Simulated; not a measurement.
## Br_i (9-fold void) (0) in a 72-atom cell of SrBr2 (Pnma)

How does the lattice of SrBr2 (Pnma) respond to Br_i (9-fold void) at charge 0, and which states lie at the filling edge? The model is a cell of 72 host atoms with 1 Br put in.

Method: plane-wave PAW DFT, PBEsol; relaxation and single points of a defect supercell.

## 1. Set-up

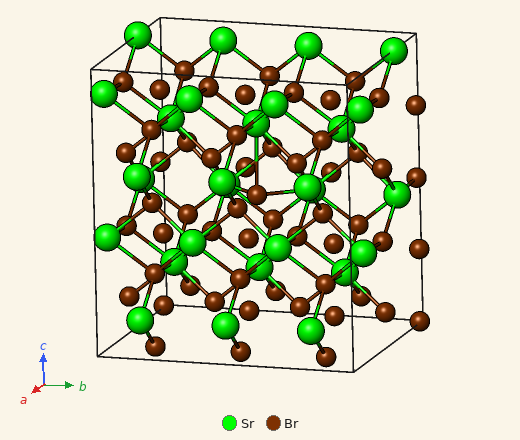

The starting structure, seen slightly off an axis (strontium green, bromine brown). Bonds to atoms that aren't drawn are left out. Some periodic images of atoms are drawn too.

The cell holds 73 atoms: 24 Sr and 49 Br. Cell: a = 11.228 Å, b = 14.057 Å, c = 15.403 Å, α = 90.0°, β = 90.0°, γ = 90.0°. It derives from SrBr2 (space group Pnma). Nearest the centre at fractional (0.345, 0.750, 0.435): Br73 at 0.00 Å, Br48 at 3.05 Å, Br72 at 3.05 Å, Sr26 at 3.07 Å, Sr50 at 3.07 Å, Br29 at 3.09 Å, Br53 at 3.09 Å, Br57 at 3.14 Å.

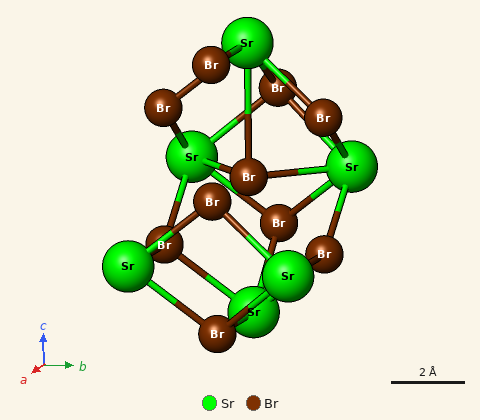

The atoms within 5 Å of the centre.

Screening for the image-charge correction: ε∞ = (3.26, 3.26, 3.29), ε0 = (6.43, 6.55, 6.35), from a response run on this crystal (DFPT, PBEsol) at that run's own cell.

The cell's shortest repeat is 11.2 Å.

Spin is on, and the cell's moment is fixed at 1 μB.

## 2. Relaxation, PBEsol

Random displacements of about 0.05 Å break the site symmetry at the start, so that the relaxation can reach a distorted minimum if there is one. Forces are taken at one point at (¼, ¼, ¼). The electron count is odd, so at least one spin is unpaired; this run locks the moment at 1 μB.

File q0_M1.relax/input.yaml:

```yaml
crystal:
  lattice:
    - [11.2283681, 0.0, 0.0]
    - [0.0, 14.05668842, 0.0]
    - [0.0, 0.0, 15.40337918]
  atoms:
    - { symbol: Sr, position: [0.83182333, 0.08333333, 0.06814248] }
    - { symbol: Sr, position: [0.16817667, 0.25, 0.43185752] }
    - { symbol: Sr, position: [0.33182333, 0.08333333, 0.18185752] }
    - { symbol: Sr, position: [0.66817667, 0.25, 0.31814248] }
    - { symbol: Br, position: [0.39045606, 0.25, 0.3088114] }
    - { symbol: Br, position: [0.60954394, 0.08333333, 0.1911886] }
    - { symbol: Br, position: [0.12491414, 0.08333333, 0.3099641] }
    - { symbol: Br, position: [0.10954394, 0.08333333, 0.0588114] }
    - { symbol: Br, position: [0.62491414, 0.08333333, 0.4400359] }
    - { symbol: Br, position: [0.87508586, 0.25, 0.1900359] }
    - { symbol: Br, position: [0.89045606, 0.25, 0.4411886] }
    - { symbol: Br, position: [0.37508586, 0.25, 0.0599641] }
    - { symbol: Sr, position: [0.83182333, 0.08333333, 0.56814248] }
    - { symbol: Sr, position: [0.16817667, 0.25, 0.93185752] }
    - { symbol: Sr, position: [0.33182333, 0.08333333, 0.68185752] }
    - { symbol: Sr, position: [0.66817667, 0.25, 0.81814248] }
    - { symbol: Br, position: [0.39045606, 0.25, 0.8088114] }
    - { symbol: Br, position: [0.60954394, 0.08333333, 0.6911886] }
    - { symbol: Br, position: [0.12491414, 0.08333333, 0.8099641] }
    - { symbol: Br, position: [0.10954394, 0.08333333, 0.5588114] }
    - { symbol: Br, position: [0.62491414, 0.08333333, 0.9400359] }
    - { symbol: Br, position: [0.87508586, 0.25, 0.6900359] }
    - { symbol: Br, position: [0.89045606, 0.25, 0.9411886] }
    - { symbol: Br, position: [0.37508586, 0.25, 0.5599641] }
    - { symbol: Sr, position: [0.83182333, 0.41666667, 0.06814248] }
    - { symbol: Sr, position: [0.16817667, 0.58333333, 0.43185752] }
    - { symbol: Sr, position: [0.33182333, 0.41666667, 0.18185752] }
    - { symbol: Sr, position: [0.66817667, 0.58333333, 0.31814248] }
    - { symbol: Br, position: [0.39045606, 0.58333333, 0.3088114] }
    - { symbol: Br, position: [0.60954394, 0.41666667, 0.1911886] }
    - { symbol: Br, position: [0.12491414, 0.41666667, 0.3099641] }
    - { symbol: Br, position: [0.10954394, 0.41666667, 0.0588114] }
    - { symbol: Br, position: [0.62491414, 0.41666667, 0.4400359] }
    - { symbol: Br, position: [0.87508586, 0.58333333, 0.1900359] }
    - { symbol: Br, position: [0.89045606, 0.58333333, 0.4411886] }
    - { symbol: Br, position: [0.37508586, 0.58333333, 0.0599641] }
    - { symbol: Sr, position: [0.83182333, 0.41666667, 0.56814248] }
    - { symbol: Sr, position: [0.16817667, 0.58333333, 0.93185752] }
    - { symbol: Sr, position: [0.33182333, 0.41666667, 0.68185752] }
    - { symbol: Sr, position: [0.66817667, 0.58333333, 0.81814248] }
    - { symbol: Br, position: [0.39045606, 0.58333333, 0.8088114] }
    - { symbol: Br, position: [0.60954394, 0.41666667, 0.6911886] }
    - { symbol: Br, position: [0.12491414, 0.41666667, 0.8099641] }
    - { symbol: Br, position: [0.10954394, 0.41666667, 0.5588114] }
    - { symbol: Br, position: [0.62491414, 0.41666667, 0.9400359] }
    - { symbol: Br, position: [0.87508586, 0.58333333, 0.6900359] }
    - { symbol: Br, position: [0.89045606, 0.58333333, 0.9411886] }
    - { symbol: Br, position: [0.37508586, 0.58333333, 0.5599641] }
    - { symbol: Sr, position: [0.83182333, 0.75, 0.06814248] }
    - { symbol: Sr, position: [0.16817667, 0.91666667, 0.43185752] }
    - { symbol: Sr, position: [0.33182333, 0.75, 0.18185752] }
    - { symbol: Sr, position: [0.66817667, 0.91666667, 0.31814248] }
    - { symbol: Br, position: [0.39045606, 0.91666667, 0.3088114] }
    - { symbol: Br, position: [0.60954394, 0.75, 0.1911886] }
    - { symbol: Br, position: [0.12491414, 0.75, 0.3099641] }
    - { symbol: Br, position: [0.10954394, 0.75, 0.0588114] }
    - { symbol: Br, position: [0.62491414, 0.75, 0.4400359] }
    - { symbol: Br, position: [0.87508586, 0.91666667, 0.1900359] }
    - { symbol: Br, position: [0.89045606, 0.91666667, 0.4411886] }
    - { symbol: Br, position: [0.37508586, 0.91666667, 0.0599641] }
    - { symbol: Sr, position: [0.83182333, 0.75, 0.56814248] }
    - { symbol: Sr, position: [0.16817667, 0.91666667, 0.93185752] }
    - { symbol: Sr, position: [0.33182333, 0.75, 0.68185752] }
    - { symbol: Sr, position: [0.66817667, 0.91666667, 0.81814248] }
    - { symbol: Br, position: [0.39045606, 0.91666667, 0.8088114] }
    - { symbol: Br, position: [0.60954394, 0.75, 0.6911886] }
    - { symbol: Br, position: [0.12491414, 0.75, 0.8099641] }
    - { symbol: Br, position: [0.10954394, 0.75, 0.5588114] }
    - { symbol: Br, position: [0.62491414, 0.75, 0.9400359] }
    - { symbol: Br, position: [0.87508586, 0.91666667, 0.6900359] }
    - { symbol: Br, position: [0.89045606, 0.91666667, 0.9411886] }
    - { symbol: Br, position: [0.37508586, 0.91666667, 0.5599641] }
    - { symbol: Br, position: [0.345408, 0.75, 0.435456] }
  host:
    repeats: [1, 3, 2]
    atoms:
      - { symbol: Sr, position: [0.83182333, 0.25, 0.13628497] }
      - { symbol: Sr, position: [0.16817667, 0.75, 0.86371503] }
      # ... 10 more atoms of the perfect host
basis:
  ecutwfc: 420
  xc_grid: 2
hamiltonian:
  xc: pbesol
  pseudopotentials: { kind: paw, paw: { folder: soft_1 }, xc_functional: pbe }
kpoints:
  mp_grid: { grid: [1, 1, 1], shift: [0.25, 0.25, 0.25] }
magnetization:
  spin_polarized: true
  initial_magnetization: 1
  spin_locking: { lock_magnetization: hard }
scf:
  occupations: { method: fixed }
  max_iter: 60
output:
  forces: true
  charged_corrections:
    epsilon: [3.26, 3.26, 3.29]
    static_epsilon: [6.43, 6.55, 6.35]
    defect_position: [0.345408, 0.75, 0.435456]
relax:
  f_tol: 0.02
  max_steps: 80
  random_displacement: { amplitude: 0.05, seed: 41 }
checkpoint:
  write: "../q0_M1.relax.run"
  compress: false
  write_wavefunctions: true
  write_every: 100000
```

Launch:

```
$ dft run input.yaml --threads 4 --pin off --max-ram 15073MiB --backend cpu --events-out ev --progress --plain --runs-dir out
```

Numbers of over 12 decimals in the logs are rounded to 6 here.

The program printed:

```text
[... repeated set-up lines and file paths are left out, and long positions are rounded to six places ...]
Engine: dft, x86_64-unknown-linux-gnu
Pseudopotentials: kind: paw
Pseudopotential: Sr, paw, valence charge 10, recommended cutoff 420 eV (normal), soft_1/Sr.paw
Pseudopotential: Br, paw, valence charge 7, recommended cutoff 420 eV (normal), soft_1/Br.paw
Functional definition: PBEsol
  exchange = pbesol_x
  correlation = pbesol_c
Crystal: 73 atoms, lattice volume = 2431.172 Å³
Basis set: ecut = 420 eV, 47533 PW (Γ), exchange–correlation on 160×192×216 points (8 copies of the dense FFT grid, shifted against one another)
Bands: 365, of which v1, the nominal top of the filled ones, is band 292 counted from 1 (291 counted from 0)
Symmetry: 1 space group operations
k-points: 1
Non-local potential: Sr, projectors of the file, l = 0: 3, l = 1: 2, l = 2: 2
Non-local potential: Br, projectors of the file, l = 0: 2, l = 1: 2, l = 2: 2
PAW form: soft (Blöchl's): semilocal exchange-correlation on the pseudo side does not see the compensation charge
PAW frozen core: Sr, regenerated for the run's functional, and the local potential with it (the file was generated under x = pbe(κ = 0.804, μ = 0.219515), c = pbe(β = 0.066725))
PAW frozen core: Br, regenerated for the run's functional, and the local potential with it (the file was generated under x = pbe(κ = 0.804, μ = 0.219515), c = pbe(β = 0.066725))
PAW one-centre angular grid: Sr, 110 points (default); XC on 64 Gauss nodes
PAW one-centre angular grid: Br, 110 points (default); XC on 64 Gauss nodes
Initial density: superposition of atomic densities (chi_scale 0.1, normalization cell, long waves kept (reshape's long-wave potential 0.19 eV rms))
Starting moments: Σ|m| = 1 μB on 73 of 73 sites
Initial wavefunctions: pseudopotential atomic-orbital guess
Functional: x = pbesol(κ = 0.804, μ = 0.123457), c = pbesol(β = 0.046)
SCF iter   1: F=—  HF=-218088.665089 eV  |F-HF|=—  |Δ(HF+E_count)|=         —  Δρ=2.00e-2 (↑1.91e-2 ↓2.00e-2)  dr2=9.88e1  dr2_m=1.20e-1  M=1.000 μB ∫|m|=1.040 μB  β_m=0.30  ethr=3.10e-3  ⟨swp⟩=11.0  Hψ=3796  notcnv=0  defer=136
preconditioner: auto → Resta (q_TF=auto, 2.150 Å⁻¹)  ε∞=5.1  [insulator: Δε(μ)=0.421 eV  Ē_g=6.424 eV  n_scr=408 (ndim 8)  ℏωp=12.9 eV  f_vac=0.013  ε∞_Penn≈5.1]
spin=Collinear: Resta preconditioning applied to the charge; magnetization (m = ρ↑ − ρ↓) channel mixes plain (no charge-response kernel on spin).
SCF iter   2: F=—  HF=-218069.121221 eV  |F-HF|=—  |Δ(HF+E_count)|=    1.95e1  Δρ=1.27e-2 (↑1.20e-2 ↓1.27e-2)  dr2=4.18e1  dr2_m=6.64e-2  M=1.000 μB ∫|m|=1.044 μB  β_m=0.56  ethr=3.10e-3  ⟨swp⟩=4.0  Hψ=1234  notcnv=0  defer=137
SCF iter   3: F=—  HF=-218053.996342 eV  |F-HF|=—  |Δ(HF+E_count)|=    1.51e1  Δρ=3.25e-3 (↑3.15e-3 ↓3.25e-3)  dr2=2.49e0  dr2_m=3.70e-3  M=1.000 μB ∫|m|=1.153 μB  β_m=0.77  ethr=3.10e-3  ⟨swp⟩=8.5  Hψ=1335  notcnv=0  defer=139
SCF iter   4: F=—  HF=-218053.681012 eV  |F-HF|=—  |Δ(HF+E_count)|=   3.15e-1  Δρ=1.62e-3 (↑1.31e-3 ↓1.62e-3)  dr2=3.47e-1  dr2_m=3.41e-3  M=1.000 μB ∫|m|=1.098 μB  β_m=0.82  ethr=4.26e-4  ⟨swp⟩=8.5  Hψ=2340  notcnv=0  defer=142
SCF iter   5: F=—  HF=-218053.689245 eV  |F-HF|=—  |Δ(HF+E_count)|=   8.23e-3  Δρ=6.46e-4 (↑4.07e-4 ↓6.46e-4)  dr2=4.72e-2  dr2_m=1.24e-3  M=1.000 μB ∫|m|=1.084 μB  β_m=0.86  ethr=5.95e-5  ⟨swp⟩=4.0  Hψ=1088  notcnv=0  defer=143
SCF iter   6: F=—  HF=-218053.707977 eV  |F-HF|=—  |Δ(HF+E_count)|=   1.87e-2  Δρ=4.02e-4 (↑1.92e-4 ↓4.02e-4)  dr2=1.30e-2  dr2_m=6.21e-4  M=1.000 μB ∫|m|=1.080 μB  β_m=0.91  ethr=8.09e-6  ⟨swp⟩=5.5  Hψ=974  notcnv=0  defer=144
SCF iter   7: F=—  HF=-218053.719468 eV  |F-HF|=—  |Δ(HF+E_count)|=   1.15e-2  Δρ=1.05e-4 (↑5.54e-5 ↓1.05e-4)  dr2=9.04e-4  dr2_m=3.66e-5  M=1.000 μB ∫|m|=1.079 μB  β_m=0.92  ethr=2.23e-6  ⟨swp⟩=5.0  Hψ=995  notcnv=0  defer=144
SCF iter   8: F=—  HF=-218053.721620 eV  |F-HF|=—  |Δ(HF+E_count)|=   2.15e-3  Δρ=3.61e-5 (↑2.28e-5 ↓3.61e-5)  dr2=1.26e-4  dr2_m=3.57e-6  M=1.000 μB ∫|m|=1.079 μB  β_m=0.96  ethr=1.55e-7  ⟨swp⟩=2.0  Hψ=1125  notcnv=0  defer=143
SCF iter   9: F=—  HF=-218053.721926 eV  |F-HF|=—  |Δ(HF+E_count)|=   3.06e-4  Δρ=1.65e-5 (↑8.21e-6 ↓1.65e-5)  dr2=1.94e-5  dr2_m=1.02e-6  M=1.000 μB ∫|m|=1.079 μB  β_m=0.96  ethr=2.17e-8  ⟨swp⟩=2.0  Hψ=1084  notcnv=0  defer=143
SCF iter  10: F=—  HF=-218053.721950 eV  |F-HF|=—  |Δ(HF+E_count)|=   2.33e-5  Δρ=4.49e-6 (↑2.66e-6 ↓4.49e-6)  dr2=1.61e-6  dr2_m=5.88e-8  M=1.000 μB ∫|m|=1.079 μB  β_m=0.98  ethr=1.72e-9  ⟨swp⟩=4.0  Hψ=2197  notcnv=0
SCF iter  11: F=-218053.721952 eV  HF=-218053.721951 eV  |F-HF|=1.69e-7  |Δ(HF+E_count)|=   1.76e-6  Δρ=1.28e-6 (↑9.40e-7 ↓1.28e-6)  dr2=1.96e-7  dr2_m=3.21e-9  M=1.000 μB ∫|m|=1.079 μB  ethr=2.76e-10  ⟨swp⟩=3.0  Hψ=1672  notcnv=0
SCF 1 converged in 11 iterations: F = -218053.721952 eV  dr2 = 1.96e-7
  greatest PAW one-centre occupation: 0.986 electrons in one spin orbital (limit 2), on the Sr atom at site 38 (counted from 0), in its partial waves of l = 0
relax step   1: F+E_penalty+E_count = -218053.72195152 eV  Δ(F+E_penalty+E_count) = +0.000e0 eV  max|allowed force component| = 6.860e-1 eV/Å  Δτ_max = 0.0000 Å  (11 SCF iters, dr2 threshold 1.00e-5 eV, accepted)
[... the SCF cycles and remarks between the steps are left out from here to the last step ...]
relax step   2: F+E_penalty+E_count = -218054.36854946 eV  Δ(F+E_penalty+E_count) = -6.466e-1 eV  max|allowed force component| = 2.691e-1 eV/Å  Δτ_max = 0.1975 Å  (7 SCF iters, dr2 threshold 2.94e-5 eV, accepted)
relax step   3: F+E_penalty+E_count = -218054.44382435 eV  Δ(F+E_penalty+E_count) = -7.527e-2 eV  max|allowed force component| = 1.969e-1 eV/Å  Δτ_max = 0.0755 Å  (7 SCF iters, dr2 threshold 4.53e-6 eV, accepted)
relax step   4: F+E_penalty+E_count = -218054.47343612 eV  Δ(F+E_penalty+E_count) = -2.961e-2 eV  max|allowed force component| = 9.496e-2 eV/Å  Δτ_max = 0.0978 Å  (7 SCF iters, dr2 threshold 5.97e-6 eV, accepted)
relax step   5: F+E_penalty+E_count = -218054.47478211 eV  Δ(F+E_penalty+E_count) = -1.346e-3 eV  max|allowed force component| = 1.736e-1 eV/Å  Δτ_max = 0.2000 Å  (7 SCF iters, dr2 threshold 2.10e-6 eV, accepted)
relax step   6: F+E_penalty+E_count = -218054.48870250 eV  Δ(F+E_penalty+E_count) = -1.392e-2 eV  max|allowed force component| = 4.049e-2 eV/Å  Δτ_max = 0.0699 Å  (6 SCF iters, dr2 threshold 7.01e-6 eV, accepted)
SCF iter   1: F=—  HF=-218054.490236 eV  |F-HF|=—  |Δ(HF+E_count)|=         —  Δρ=2.58e-4 (↑1.40e-4 ↓2.58e-4)  dr2=4.32e-3  dr2_m=3.72e-4  M=1.000 μB ∫|m|=1.076 μB  β_m=0.30  ethr=6.32e-6  ⟨swp⟩=6.0  Hψ=1886  notcnv=0  defer=143
SCF iter   2: F=—  HF=-218054.489617 eV  |F-HF|=—  |Δ(HF+E_count)|=   6.19e-4  Δρ=1.75e-4 (↑9.66e-5 ↓1.75e-4)  dr2=1.55e-3  dr2_m=1.88e-4  M=1.000 μB ∫|m|=1.076 μB  β_m=0.54  ethr=7.40e-7  ⟨swp⟩=2.0  Hψ=1122  notcnv=0  defer=143
SCF iter   3: F=—  HF=-218054.489442 eV  |F-HF|=—  |Δ(HF+E_count)|=   1.75e-4  Δρ=3.96e-5 (↑2.63e-5 ↓3.96e-5)  dr2=4.52e-5  dr2_m=1.20e-5  M=1.000 μB ∫|m|=1.076 μB  β_m=0.62  ethr=2.65e-7  ⟨swp⟩=2.0  Hψ=1131  notcnv=0  defer=143
SCF iter   4: F=—  HF=-218054.489869 eV  |F-HF|=—  |Δ(HF+E_count)|=   4.27e-4  Δρ=1.10e-5 (↑8.97e-6 ↓1.10e-5)  dr2=5.20e-6  dr2_m=1.10e-6  M=1.000 μB ∫|m|=1.076 μB  β_m=0.70  ethr=7.75e-9  ⟨swp⟩=2.5  Hψ=1325  notcnv=0  defer=143
SCF iter   5: F=—  HF=-218054.489872 eV  |F-HF|=—  |Δ(HF+E_count)|=   3.93e-6  Δρ=2.09e-6 (↑2.03e-6 ↓2.09e-6)  dr2=3.62e-7  dr2_m=1.84e-8  M=1.000 μB ∫|m|=1.076 μB  β_m=0.80  ethr=8.93e-10  ⟨swp⟩=2.5  Hψ=1179  notcnv=0  defer=143
iter 6 did not close the SCF: its close was put off for a magnetic moment that had not settled (scf_convergence_deferred on its scf_iter line)
SCF iter   6: F=-218054.489873 eV  HF=-218054.489873 eV  |F-HF|=3.96e-8  |Δ(HF+E_count)|=   2.75e-7  Δρ=7.49e-7 (↑5.96e-7 ↓7.49e-7)  dr2=6.45e-8  dr2_m=1.55e-9  M=1.000 μB ∫|m|=1.076 μB  β_m=0.83  ethr=1.72e-11  ⟨swp⟩=5.0  Hψ=2732  notcnv=0
SCF iter   7: F=-218054.489873 eV  HF=-218054.489873 eV  |F-HF|=6.26e-9  |Δ(HF+E_count)|=   5.97e-8  Δρ=1.88e-7 (↑1.70e-7 ↓1.88e-7)  dr2=4.97e-9  dr2_m=9.53e-11  M=1.000 μB ∫|m|=1.076 μB  ethr=1.11e-11  ⟨swp⟩=2.0  Hψ=2159  notcnv=0
SCF 7 converged in 7 iterations: F = -218054.489873 eV  dr2 = 4.97e-9
relax step   7: F+E_penalty+E_count = -218054.48987278 eV  Δ(F+E_penalty+E_count) = -1.170e-3 eV  max|allowed force component| = 1.575e-2 eV/Å  Δτ_max = 0.0249 Å  (7 SCF iters, accepted)
NSCF: frozen V_eff on 1 k-points
the band table was solved once a step of the walk had ended and its energy, with any forces and stress, was formed, with the checks that follow a solve (3924 applications of the Hamiltonian). They found nothing against the state; [...]
SCF converged after 7 iterations
Stability checked in part: among states of this total moment the steps that led to this state did not find it unstable. No probe was made; neither looks for a lower state of another moment (fixed_total_moment; see scf.lower_state_search)
Magnetization: 1.0000 μB (292.0000 up, 291.0000 down)
Absolute magnetization: 1.0605 μB (∫|ρ↑−ρ↓|, with the PAW one-centre terms)
Spin contamination: 0.0014 ħ² per cell (⟨S²⟩ above its minimum at these occupations)
Per-site moments (μB) at R_I (Å): [(0.00027861, 1.255420), (2.278262625767373e-6, 1.250169), (2.656290135417104e-6, 1.219187), [... 70 left out ...]
Free energy (F): -218054.489873 eV
Harris-Foulkes:  -218054.489873 eV  (|F-HF|=6.26e-9)
Internal energy: -218054.489873 eV  (E = F + TS)
E sigma→0 (E₀):  -218054.489873 eV
Fermi energy:    3.230597 (↑ 3.230597, ↓ 3.108885) eV
--- Per-component energies (eV) ---
  E_band       = -3680.998283
  E_kinetic    = 12073.033799
  E_local      = -28671.859338  (includes V_loc(G=0)·N_el)
  E_nonlocal   = 8167.229494
  E_hartree    = 7581.231548
  E_xc         = -13751.262690
  E_vxc        = -9110.799453  (∫ρ·V_xc dr)
  E_paw        = -174541.523736  (= ΣΔE_a)
  E_vpaw       = -1301.065562  (= ΣTr[D̂ρ^β])
  E_aug_tail   = -0.000402  (compensation charges beyond the density's cutoff)
  E_ewald      = -28919.084173
  E_core_change = 7.745625  (= ΣΔE_core)
  E_smearing   = -0.000000  (= −TS)
  E_closure    = 0.000000  (closes the sum)
  Σ components = -218054.489873   (vs F -218054.489873, Δ=0.00e0)
--- Forces (eV/Å), atoms counted from 1 ---
  atom   1  Sr    -0.00085911     0.00018436    -0.00112777
  atom   2  Sr     0.00174423     0.00059097     0.00055793
  [... 23 atoms left out ...]
  atom  26  Sr     0.00117632    -0.01152896     0.00685861
  [... 2 atoms left out ...]
  atom  29  Br    -0.00307869    -0.00188765     0.00094723
  [... 18 atoms left out ...]
  atom  48  Br    -0.00534989    -0.00451468     0.00443631
  [... 1 atom left out ...]
  atom  50  Sr     0.00153971     0.00638851     0.00192948
  [... 2 atoms left out ...]
  atom  53  Br    -0.00474762     0.00446488    -0.00320278
  [... 1 atom left out ...]
  atom  55  Br     0.00087958     0.00087635     0.00177437
  [... 1 atom left out ...]
  atom  57  Br    -0.01209341    -0.00043595     0.00059286
  [... 10 atoms left out ...]
  atom  68  Br     0.00435756    -0.00029214    -0.00022308
  [... 3 atoms left out ...]
  atom  72  Br    -0.00206508    -0.00288867    -0.00105783
  atom  73  Br     0.01574570     0.00881753    -0.00945851
  max |Σ_I F_I| component: 1.84e-5 eV/Å
--- Band table (eV) ---
  k-point 0 ↑: bands = ["-30.3985", "-30.2524", "-30.2511", "-30.2489", [... 357 left out ...] "9.6270", "9.6490", "9.6641", "9.6712"]
  k-point 0 ↓: bands = ["-30.3990", "-30.2524", "-30.2511", "-30.2490", [... 357 left out ...] "9.6289", "9.6515", "9.6664", "9.6728"]
--- Relaxed structure (7 steps of the walk, 7 accepted, 0 SCFs on fresh bases) ---
  F+E_penalty+E_count = -218054.48987278 eV   max|allowed force component| = 1.575e-2 eV/Å
  atoms:
    - { symbol: Sr, position: [0.832902, 0.084241, 0.068640] }
    - { symbol: Sr, position: [0.169620, 0.250384, 0.430785] }
    [... 23 atoms left out ...]
    - { symbol: Sr, position: [0.171014, 0.579564, 0.436224] }
    [... 2 atoms left out ...]
    - { symbol: Br, position: [0.395867, 0.561334, 0.301791] }
    [... 18 atoms left out ...]
    - { symbol: Br, position: [0.377555, 0.577930, 0.566706] }
    [... 1 atom left out ...]
    - { symbol: Sr, position: [0.171191, 0.921234, 0.436555] }
    [... 2 atoms left out ...]
    - { symbol: Br, position: [0.395920, 0.939136, 0.302080] }
    [... 1 atom left out ...]
    - { symbol: Br, position: [0.115323, 0.750558, 0.306171] }
    [... 1 atom left out ...]
    - { symbol: Br, position: [0.624562, 0.750356, 0.439660] }
    [... 10 atoms left out ...]
    - { symbol: Br, position: [0.101810, 0.750440, 0.564906] }
    [... 3 atoms left out ...]
    - { symbol: Br, position: [0.377547, 0.923298, 0.566900] }
    - { symbol: Br, position: [0.332982, 0.750114, 0.412039] }
```

Elapsed: 7.9 min, on 4 threads of Intel Xeon Platinum 8259CL at 2.50GHz (Skylake/Cascade Lake), shared host; peak memory 8.2 GiB; 31 min of CPU time.

[end of part 1 of 2]

[Logs are printed without paths, hosts, clocks, repeated set-up lines and the standing remarks that a program may print on its own settings, such as how far it seeks lower states.]

[Hosts, paths, dates, database ids (printed as entryN), source tags and the programs' standing remarks are cut or masked in the printed files.]

[A defect's name tells the site on which it was built; relaxed atoms can leave that site.]

[For some hosts the program warned that the k-mesh of the response run may be too coarse for force constants and the static dielectric constant; such warnings are not shown here.]
